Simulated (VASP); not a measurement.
# GaN: electron bands, by element

GaN (space group P6₃mc, No. 186), with a = 3.180 Å and c = 5.166 Å. An LDA calculation by VASP (a plane-wave cutoff of 450 eV and 6 × 6 × 4 k-points). The size of the dots shows how much of each state lies on each element, as shares of the weight projected on atoms.

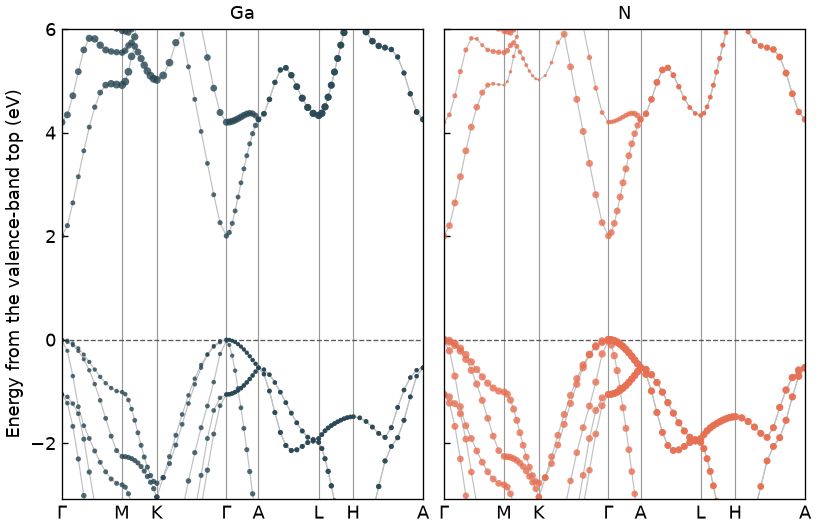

At the valence-band top, at Γ, 78 % of the weight lies on N and 22 % on Ga. At the conduction-band bottom, at Γ, 61 % of the weight lies on N and 39 % on Ga. Both band edges lie at Γ on this path. The gap is 2.00 eV and direct on this path, to within 0.01 eV. Gaps from LDA tend to fall short of measured ones, often by a third or more.

The run (VASP, SCF and bands, LDA, GaN, 4 atoms, k-mesh 6×6×4, cutoff 450 eV) took 15 s on 8 MPI ranks of AMD EPYC 7R43 (Zen 3), shared host.
